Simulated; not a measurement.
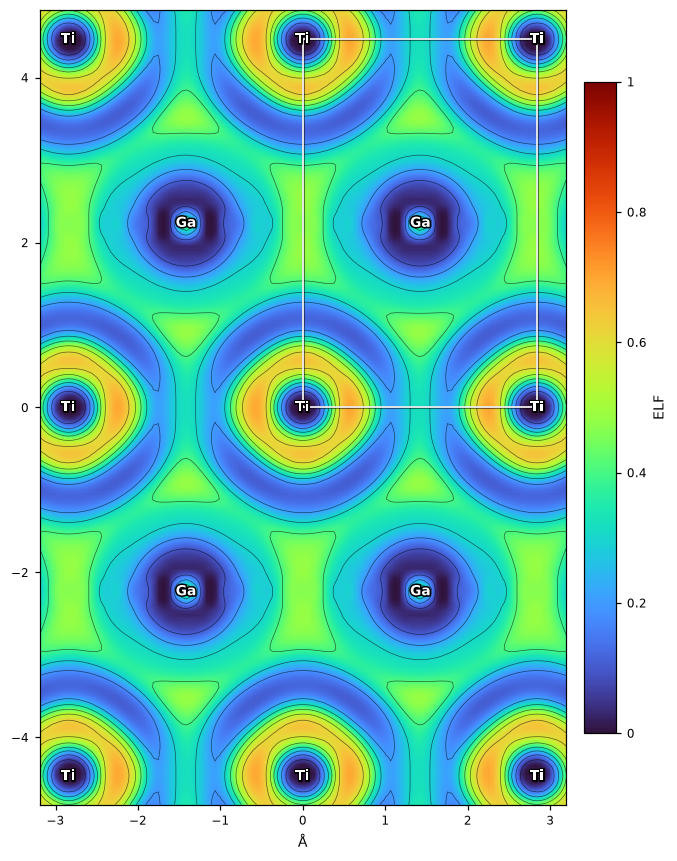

*TiGa. ELF on the (101̄) plane of the conventional cell.*

Space group P4/mmm; a structure from a database of computed crystals, not necessarily the ambient phase; computed pressure about 13 GPa in this cell; computed without spin polarisation.

Theory: DFT PBEsol, scalar-relativistic, plane waves, PAW.

In a PAW calculation such maps are meaningful between the atoms, not at the nuclei.

> What does the map show?

- Atoms in the plane: Ti and Ga.
- Ti–Ga (2.65 Å): the ELF is about 0.25 at the midpoint; no localised pair shows between them.
- Ti–Ti (2.84 Å): the ELF is about 0.30 at the midpoint.
- Ga–Ga (2.84 Å): the ELF is about 0.45 at the midpoint.
- The features right at Ti lie inside the PAW spheres, where the map follows smoothed inner orbitals and isn't to be read closely.

> Does the calculation give a band gap?

It is metallic or semimetallic at this level of theory: no gap opens.

Timing: the PBEsol single point behind this (2 atoms in its input) took 16 s (wall time) on one thread of Arm Neoverse V1, with a peak memory of 0.44 GiB. The host was shared, so the time is rough. The program was a development build.
